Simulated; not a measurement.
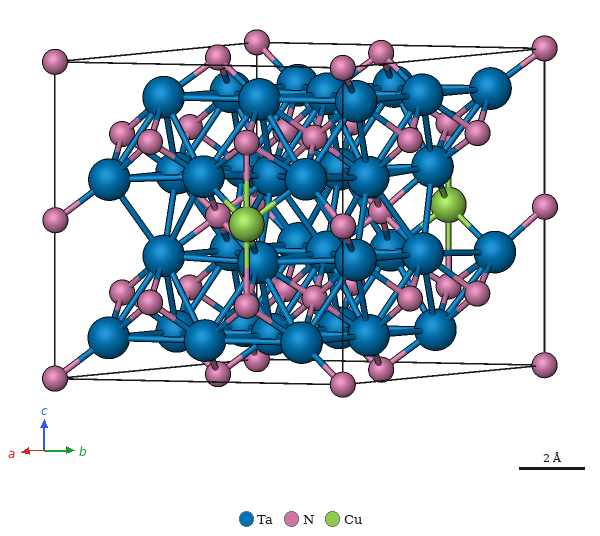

The structure as given in the input (ball-and-stick view of the cell of the calculation, seen at an oblique angle). An atom can appear more than once, as a periodic image.

## Ta36CuN18: single-point calculation (part 1 of 2)

Ta36CuN18 (defect cell, 55 atoms in the cell), computed with DFT PBE, scalar-relativistic, plane waves, PAW, spin-polarised.

The structure derives from a Materials Project entry.

Output
```
Warning: checkpoint.read: spin seed differs: saved 37d7509effa1…, current 3837859d049a…; the loaded state replaces the seed-built initial guess (but the starting_ns of a DFT+U solve that opens without the state's occupation matrices), so the run may converge into the producing seed's basin, or, where the symmetry group that follows from this deck's starting moments and starting_ns does not hold the saved magnetisation, lose that magnetisation at its first build. Where atoms have moved since the state was saved, this difference can also decide whether moments are moved with them. A self-consistent run of this deck without the state starts from its starting moments and, under a DFT+U term, its starting_ns
scf.n_extra_bands = 20 over 289 filled bands (N_el = 577.0): the run solves 309 bands
Engine: dft, aarch64-unknown-linux-gnu
Pseudopotentials: kind: paw
Pseudopotential: Ta, paw, valence charge 13, recommended cutoff 420 eV (normal), Ta.paw
Pseudopotential: N, paw, valence charge 5, recommended cutoff 420 eV (normal), N.paw
Pseudopotential: Cu, paw, valence charge 19, recommended cutoff 420 eV (normal), Cu.paw
Functional definition: PBE
  parameter kappa = 0.804
  parameter beta = 0.06672455060314922
  exchange = pbe_x(kappa = kappa, mu = beta*pi^2/3)
  correlation = pbe_c(beta = beta)
Crystal: 55 atoms, lattice volume = 719.990 Å³
Basis set: ecut = 420 eV, 14121 PW (Γ), exchange–correlation on 128×128×144 points (8 copies of the dense FFT grid, shifted against one another)
Bands: 309, of which v1, the nominal top of the filled ones, is band 289 counted from 1 (288 counted from 0)
Symmetry: 1 space group operations
Space group: P1 (ITA 1), of the structure as read, at distance tolerance 9.0e-5 Å
k-points: 5 of 9 (time reversal used)
Non-local potential: Ta, projectors of the file, l = 0: 3, l = 1: 2, l = 2: 2, l = 3: 1
Non-local potential: N, projectors of the file, l = 0: 2, l = 1: 2, l = 2: 1
Non-local potential: Cu, projectors of the file, l = 0: 3, l = 1: 2, l = 2: 3, l = 3: 1
PAW form: soft (Blöchl's): semilocal exchange-correlation on the pseudo side does not see the compensation charge
PAW one-centre angular grid: Ta, 590 points (default); XC on 64 Gauss nodes
PAW one-centre angular grid: N, 110 points (default); XC on 64 Gauss nodes
PAW one-centre angular grid: Cu, 590 points (default); XC on 64 Gauss nodes
Initial density: read from a saved state, or passed on in memory by an earlier SCF of this step, an earlier step, the calling program or the single point that the run made first
Stability of the state it starts from, as read at its close in the collinear treatment: not read negative (Ritz values of 1 − χ₀K, real part plus size of imaginary part, from 0.81 to 0.97, by its mixing steps under no symmetry); its run was given moments
Initial wavefunctions: pseudopotential atomic-orbital guess
Functional: x = pbe(κ = 0.804, μ = 0.2195149727645171), c = pbe(β = 0.06672455060314922)
iter 1 solved again at ethr=6.80e-8 eV; its pass at ethr=3.10e-3 eV (dr2=3.92e-4 eV) is discarded
SCF iter   1: F=—  HF=-371142.550967 eV  |F-HF|=—  |Δ(HF+E_count)|=         —  Δρ=2.34e-7 (↑2.34e-7 ↓2.28e-7)  dr2=5.98e-9  dr2_m=5.60e-13  M=0.000 μB ∫|m|=0.000 μB  β_m=0.30  ethr=6.80e-8  ⟨swp⟩=4.0  Hψ=22040  notcnv=0
eigensolver tolerance schedule: the retry pair's looser diagonalisation over-reported the residual by 65629.60 of it (diagonalisation noise at an unbounded share of the residual, at the tolerance the schedule requests for it); recorded, not acted on — ethr = c·dr2/N_el stays at c = 1.0e-1
preconditioner: auto → Kerker (q_TF=auto, 2.629 Å⁻¹)  [metal: Δε(μ)=0.065 eV  Ē_g=6.738 eV  σ=0.050 eV  W_gap=0.47  n_scr=212 (ndim 8)  ℏωp=23.2 eV  f_vac=0.000  D(μ)=19.32/eV (n_scr^D=144)]
spin=Collinear: Kerker preconditioning applied to the charge; magnetization (m = ρ↑ − ρ↓) channel mixes plain (no charge-response kernel on spin).
SCF iter   2: F=—  HF=-371142.552318 eV  |F-HF|=—  |Δ(HF+E_count)|=   1.35e-3  Δρ=1.52e-7 (↑1.52e-7 ↓1.51e-7)  dr2=1.07e-9  dr2_m=1.22e-13  M=0.000 μB ∫|m|=0.000 μB  β_m=0.34  ethr=1.04e-12  ⟨swp⟩=9.4  Hψ=12746  notcnv=0
SCF iter   3: F=-371142.552318 eV  HF=-371142.552318 eV  |F-HF|=2.91e-10  |Δ(HF+E_count)|=  1.16e-10  Δρ=8.21e-8 (↑8.21e-8 ↓8.11e-8)  dr2=4.03e-10  dr2_m=6.58e-14  M=0.000 μB ∫|m|=0.000 μB  ethr=1.00e-12  ⟨swp⟩=1.0  Hψ=6788  notcnv=0
SCF 1 converged in 3 iterations: F = -371142.552318 eV  dr2 = 4.03e-10
  greatest PAW one-centre occupation: 1.000 electrons in one spin orbital (limit 2), on the Cu atom at site 54 (counted from 0), in its partial waves of l = 0
NSCF: frozen V_eff on 5 k-points
SCF converged after 3 iterations
Stability not told: the check came to no verdict; the value that it reports is 5.4e-1 (residual 1.3e-3): no lower mode is shown, and none is ruled out
Magnetization: 0.0000 μB (288.5000 up, 288.5000 down)
Absolute magnetization: 0.0000 μB (∫|ρ↑−ρ↓|, with the PAW one-centre terms)
Spin contamination: 0.0000 ħ² per cell (⟨S²⟩ above its minimum at these occupations)
Per-site moments (μB) at R_I (Å): [(3.7212207749304184e-8, 0.8740762351065455), (3.619793200487799e-9, 0.8792417838321548), (-1.0196796870360886e-8, 0.8821586429133194), (-5.265608670553502e-9, 0.8779058972369604), (2.0029748352541747e-9, 0.8810048132261394), (5.3682050955887026e-9, 0.878163133136403), (-7.803887711320872e-9, 0.8822633506767235), (-1.3943782271927612e-10, 0.8778372365178271), (-3.3566584267256454e-9, 0.8808201938132278), (4.049792477132616e-9, 0.8778619100142501), (3.9507031194953425e-8, 0.874136188582528), (-4.9070926461293575e-9, 0.878968079378167), (3.590462982913669e-8, 0.8744120615934683), (-2.5892901039242283e-9, 0.8790937904921039), (-9.208710101869491e-9, 0.8820673570408263), (6.57188394855031e-9, 0.877987123474532), (-1.235103177750202e-9, 0.8808304474716707), (-1.4655503075312618e-9, 0.8780126948084221), (3.599047141344894e-9, 0.8780583168158407), (1.9446886440222224e-9, 0.880792290904285), (-8.505153549371645e-9, 0.8778216471139046), (-8.998289534429582e-9, 0.882056862207196), (-1.1583902981871922e-9, 0.8791657360116208), (3.776359882018341e-8, 0.8742515976080828), (1.175075707109559e-9, 0.878082777912994), (5.823846391074073e-9, 0.881117358339008), (1.5842652794536007e-11, 0.8782454164961531), (-1.2705277872351221e-8, 0.8821045051100157), (6.640031445060098e-10, 0.8791311385550673), (3.9826218846264733e-8, 0.8743454350192581), (-3.24130010977835e-9, 0.8791388732388022), (3.393960185057873e-8, 0.8740705725711481), (3.8946414061096695e-9, 0.8778729507167725), (-1.5359446817585803e-9, 0.8808901274959728), (3.0543064165909932e-9, 0.8777360880859579), (-5.24182171178155e-9, 0.8819879467504814), (-5.061750706097795e-9, 0.8740762351065455), (-3.4748532070597657e-9, 0.8742515976080828), (-5.102427376331433e-9, 0.8744120615934683), (-3.941537142423487e-9, 0.8740705725711481), (-4.994830816210728e-9, 0.874136188582528), (-4.826477681789623e-9, 0.8743454350192581), (-2.7690965284550745e-8, 0.8832081540890443), (-2.828131325690021e-8, 0.8831721107996606), (1.3653456724176603e-9, 0.88872701497878), (-5.051799963421133e-10, 0.8917239818580283), (2.641347698679242e-9, 0.8918145669001359), (2.2535051635676246e-9, 0.8887639344694559), (4.591178510968141e-9, 0.8780583168158407), (-7.100112692336954e-9, 0.880792290904285), (2.9298175171010647e-9, 0.8778619100142501), (-5.753809724632108e-9, 0.8808201938132278), (5.6790302154089095e-9, 0.8778729507167725), (-7.781053575240538e-9, 0.8808304474716707), (6.8962559285658196e-9, 0.9649518251581665)]
Free energy (F): -371142.552318 eV
Harris-Foulkes:  -371142.552318 eV  (|F-HF|=2.91e-10)
Internal energy: -371142.528169 eV  (E = F + TS)
E sigma→0 (E₀):  -371142.540244 eV
Entropy (-TS):   -0.024149 eV (-0.439 meV/atom)
Fermi energy:    20.176254 eV
--- Per-component energies (eV) ---
  E_band       = -3164.536664
  E_kinetic    = 15931.038898
  E_local      = -27311.926619  (includes V_loc(G=0)·N_el)
  E_nonlocal   = 1727.716215
  E_hartree    = 10129.982804
  E_xc         = -9079.109492
  E_vxc        = -8895.446606  (∫ρ·V_xc dr)
  E_paw        = -306241.565440  (= ΣΔE_a)
  E_vpaw       = -4875.892161  (= ΣTr[D̂ρ^β])
  E_aug_tail   = 0.008006  (compensation charges beyond the density's cutoff)
  E_ewald      = -56298.672541
  E_smearing   = -0.024149  (= −TS)
  E_closure    = 0.000000  (closes the sum)
  Σ components = -371142.552318   (vs F -371142.552318, Δ=0.00e0)
--- Forces (eV/Å), atoms counted from 1 ---
  atom   1  Ta    -0.03387171     0.00809820    -0.00366231
  atom   2  Ta    -0.00454977     0.00767921     0.02252406
  atom   3  Ta     0.01227550    -0.00507351     0.00983564
  atom   4  Ta     0.00375539    -0.00710879     0.01033183
  atom   5  Ta    -0.02139818    -0.00534470     0.00115714
  atom   6  Ta    -0.01346298     0.00493276     0.00743348
  atom   7  Ta    -0.00078522    -0.01479318     0.00671733
  atom   8  Ta    -0.00780410     0.00072497     0.01060804
  atom   9  Ta     0.00664899     0.01613810    -0.00420180
  atom  10  Ta     0.00362399     0.00652313     0.00663457
  atom  11  Ta     0.02460358     0.01224518     0.00579905
  atom  12  Ta     0.01070255     0.00137370     0.01566359
  atom  13  Ta     0.01641396    -0.01165613    -0.00656553
  atom  14  Ta    -0.00006654    -0.00172124     0.00858339
  atom  15  Ta    -0.00311003     0.00806034     0.01596144
  atom  16  Ta     0.00840244     0.01042076     0.00689847
  atom  17  Ta     0.01586834    -0.01356848    -0.00138658
  atom  18  Ta     0.01049248    -0.01179795     0.00872472
  atom  19  Ta    -0.00211081     0.00303238    -0.00794491
  atom  20  Ta    -0.01117512     0.01814126     0.00460278
  atom  21  Ta     0.00480955     0.00096528    -0.01068605
  atom  22  Ta     0.00461504    -0.00463932    -0.00819632
  atom  23  Ta    -0.01630827    -0.00063281    -0.01204940
  atom  24  Ta    -0.01747350     0.01481213    -0.00804697
  atom  25  Ta     0.01628452    -0.00015614    -0.00989396
  atom  26  Ta     0.02390684    -0.00709092     0.00131467
  atom  27  Ta    -0.00764068    -0.01278379    -0.00666644
  atom  28  Ta    -0.00789263    -0.00217193    -0.01065312
  atom  29  Ta     0.00713608     0.00909796    -0.01632825
  atom  30  Ta     0.01947114     0.00694312     0.00807368
  atom  31  Ta    -0.00134629    -0.00768037    -0.01059227
  atom  32  Ta    -0.00945666    -0.01733769    -0.00224372
  atom  33  Ta    -0.00760560    -0.00681151    -0.00646318
  atom  34  Ta    -0.01016962    -0.00939196     0.00142570
  atom  35  Ta    -0.00620493     0.00637647    -0.00852929
  atom  36  Ta     0.00238866     0.00867364    -0.00984142
  atom  37  N      0.00089763    -0.00703797    -0.00121284
  atom  38  N      0.00612044     0.00018850     0.00147375
  atom  39  N      0.00662837     0.00928791    -0.00706682
  atom  40  N     -0.00568783     0.00989540     0.00747713
  atom  41  N     -0.00834705     0.00191063    -0.00334507
  atom  42  N     -0.00023925    -0.00949317     0.00015559
  atom  43  N      0.00458904     0.00345512     0.03931376
  atom  44  N     -0.00269825     0.00842781    -0.04090816
  atom  45  N     -0.00221517    -0.00033803    -0.01507636
  atom  46  N     -0.00765149     0.00175103    -0.03623472
  atom  47  N      0.00077423     0.00403257     0.03344042
  atom  48  N      0.00215195     0.00003798     0.01531179
  atom  49  N      0.01374930    -0.01151016    -0.00177478
  atom  50  N      0.01460508    -0.01339596    -0.00205512
  atom  51  N     -0.01384784    -0.01495173     0.00296851
  atom  52  N     -0.01396606    -0.01448223     0.00562802
  atom  53  N      0.00387058     0.00856308    -0.00110382
  atom  54  N     -0.00320459     0.02247554    -0.00383830
  atom  55  Cu    -0.00449557    -0.00329419    -0.00149079
  max |Σ_I F_I| component: 2.95e-7 eV/Å
--- Band table (eV; the first three rows and the last of 10) ---
  k-point 0 ↑: bands = ["-94.1487", "-51.5658", "-51.5245", "-51.5233", "-48.2027", "-48.1865", "-48.1709", "-48.1700", "-48.1691", "-48.1684", ... 99 levels left out ..., "-14.5631", "-14.5612", "-14.5455", "-14.5453", "-14.5378", "-14.5236", "-14.5234", "-14.5179", "-14.5175", "-14.5073", "-14.4747", "-14.4747", "-14.4292", "-14.4287", "-14.4172", "-14.4167", "-14.4159", "-14.4140", "-14.4138", "-14.3900", "-14.3857", "-14.3854", "-14.3462", "-14.3461", "-14.3455", "-14.3232", "-14.3231", "-14.3154", "-14.3146",
      "-14.3081", "-14.2716", "-14.2715", "-14.2566", "-14.2534", "-14.2532", "-14.2474", "-14.2439", "-14.2438", "-14.2287", "2.3501", "3.3010", "3.4051", "3.4051", "3.4318", "3.4561", "3.4565", "3.5304", "3.5315", "3.5549", "3.5560", "3.5725", "3.5991", "3.6744", "3.6890", "3.8550", "3.8937", "4.3841", "11.5934", "11.6698", "11.6704", "11.7442", "11.7679", "11.7680", "11.7873", "11.8172", "11.8179", "11.9638", "12.3663", "12.3669",
      "12.4243", "12.5998", "12.6006", "12.6090", "12.8956", "12.9702", "12.9705", "13.1591", "13.1597", "13.2602", "13.3213", "13.3217", "13.3430", "13.3659", "13.3663", "13.3844", "13.5027", "13.5137", "13.5148", "13.5548", "13.5552", "13.5649", "13.6189", "13.6196", "13.6323", "13.8122", "13.8373", "13.8375", "13.8779", "13.8783", "13.9816", "14.0215", "14.1773", "14.1778", "14.2416", "14.3287", "14.3290", "14.5058", "14.5931", "14.5934",
      "14.6450", "14.6796", "14.6804", "14.9498", "14.9504", "15.1258", "15.1264", "15.4620", "15.8535", "16.1075", "16.1719", "16.1724", "16.2237", "16.2245", "16.3516", "16.3525", "16.7710", "16.7720", "16.8084", "16.8867", "17.0231", "17.0334", "17.0338", "17.0793", "17.2523", "17.3315", "17.3327", "17.3621", "17.3975", "17.4230", "17.4351", "17.4354", "17.4752", "17.4763", "17.4782", "17.5384", "17.5389", "17.7639", "17.7655", "17.8513",
      "18.0643", "18.0649", "18.2059", "18.2067", "18.2986", "18.3257", "18.3262", "18.4011", "18.4012", "18.4643", "18.4646", "18.5112", "18.5498", "18.5507", "18.7228", "18.7859", "18.7868", "18.9944", "18.9955", "19.0005", "19.1439", "19.4072", "19.4307", "19.4327", "19.5026", "19.7503", "19.8053", "19.8074", "19.8297", "20.1559", "20.1566", "20.5469", "20.6063", "20.6078", "20.7792", "20.7796", "20.8017", "20.8026", "20.9574", "20.9592",
      "20.9831", "21.0893", "21.1253", "21.1255", "21.2673", "21.2683", "21.6129", "21.6136", "21.6420", "21.6503", "21.6688"]
```

The run behind this (55 atoms in its input, 3 SCF iterations) took 21 min on 8 threads of Arm Neoverse N1, with a peak memory of 9.5 GiB. Command: `dft run input.yaml --threads 8 --pin off --max-ram 16384MiB --backend cpu --events-out ev --progress --plain --runs-dir out`. The host was shared with other jobs. The program was a development build.
